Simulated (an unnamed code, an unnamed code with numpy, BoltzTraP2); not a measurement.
# BaO: electron mobility, acoustic against temperature, fitted and tested on a withheld row

System: BaO, 2 Ba and 2 O in the cell, space group P6_3/mmc. Cell as run: a = 3.703, b = 3.703, c = 6.472 Å, angles 90.0, 90.0, 120.0°, 4 atoms. From the study “What limits the mobility in BaO”.

Method: DFT LDA, scalar-relativistic, plane waves, PAW (unnamed code). Settings shared by all rows: cutoff 420 eV. The relaxation-time mobilities include in-scattering, computed again from the inputs after a first pass without it. The continuum model cannot tell whether a carrier traps itself on a few atoms, as holes do in many halides and oxides. Two models stand side by side: the polaron model dresses the carrier and counts polar modes alone, while the relaxation-time model keeps the bare mass and adds acoustic and impurity scattering, so their mobilities need not agree. Hellwarth's formula also reads low where kT is well under the phonon energy, by about 3kT/2ħω. These are closed-form models on parabolic, isotropic bands, good for trends.

Models at n = N_ionised = 1e16 cm^-3; no intervalley or optical deformation scattering.

Computed values, one withheld:

| temperature (K) | electron mobility, acoustic (cm²/Vs) |
| --- | --- |
| 100 | 66700 |
| 150 | 36300 |
| 200 | 23600 |
| 300 | 12800 |
| 400 | 8340 |
| 500 | 5960 |
| 700 | ? |

**Question.** What electron mobility, acoustic should the row at temperature = 700 K hold? Fit a suitable law to the other rows.

**Law.** Phonon-limited mobilities often follow a power of the temperature over a limited range, a straight line of ln μ against ln T. Only rows from 200 K up are used. In symbols, ln μ = c0 + c1 ln T, with electron mobility, acoustic in cm²/Vs.

**Fit.** Least squares on 4 rows: the means are 5.80205 for ln T and 9.31195 for ln μ; the sums about the means are Sxx = 0.469506 and Sxy = -0.704708. So c1 = Sxy/Sxx = -1.501 and c0 = 9.31195 − c1 × 5.80205 = 18.021.

```csv
temperature (K),ln T,ln μ,computed,fit,computed − fit
200,5.2983,10.0690,23600,23582.3,17.7
300,5.7038,9.4572,12800,12830.7,-30.7
400,5.9915,9.0288,8340,8331.2,8.8
500,6.2146,8.6928,5960,5960.4,-0.4
```

The exponent is c1 = -1.5, so μ goes as T^-1.5 over this range. This recovers the T^(−3/2) law that the deformation-potential formula has built in.

**Prediction.** At temperature = 700 K, ln T = 6.5511, the fit gives ln μ = 8.1878, so the law predicts 3596.8 cm²/Vs. The computed value is 3600 cm²/Vs, 3.2 above the prediction. The row lies beyond the fitted rows, so this is an extrapolation.

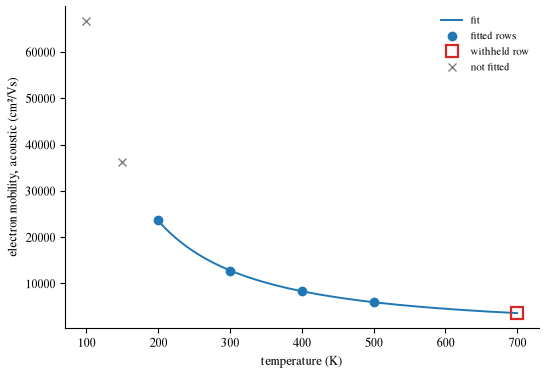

The rows, the fitted law and the withheld row.

Measured cost of this study's runs, whether or not they are used above (LDA, BaO, 4 atoms), all on 2 threads of Arm Neoverse V2, shared host:

| program | run | k-mesh | cutoff | dense mesh | runs | wall time |
| --- | --- | --- | --- | --- | --- | --- |
| unnamed code | SCF | 6×6×4 | 420 eV | – | 1 | 1.5 s |
| unnamed code | cell relaxation | 9×9×4 | 420 eV | – | 3 | 3.4 to 12 s each |
| unnamed code | SCF | 9×9×4 | 420 eV | – | 5 | 1.8 to 6.3 s each |
| unnamed code | SCF, dense-mesh levels and bands, from a saved state | 9×9×4 | 420 eV | 18×18×10 | 1 | 12 s |
| unnamed code | SCF and states at listed k-points, from a saved state | 9×9×4 | 420 eV | – | 1 | 9 s |
| BoltzTraP2 | BoltzTraP2 interpolation and integration | – | – | 18×18×10 | 1 | 5.4 s |
| unnamed code | SCF and states at listed k-points | 9×9×4 | 420 eV | – | 4 | 2.2 to 2.4 s each |
| unnamed code | relaxation of atoms and states at listed k-points | 9×9×4 | 420 eV | – | 2 | 4.4 to 7.4 s each |
| unnamed code | DFPT phonons | 9×9×4 | 420 eV | – | 1 | 83 s |

[Launcher and loader lines and one remark on files are left out of these logs.]

[Logs are printed without paths, hosts, clocks, repeated set-up lines and the standing remarks that a program may print on its own settings, such as how far it seeks lower states.]

[Hosts, paths, dates, database ids (printed as entryN), source tags and the programs' standing remarks are cut or masked in the printed files.]
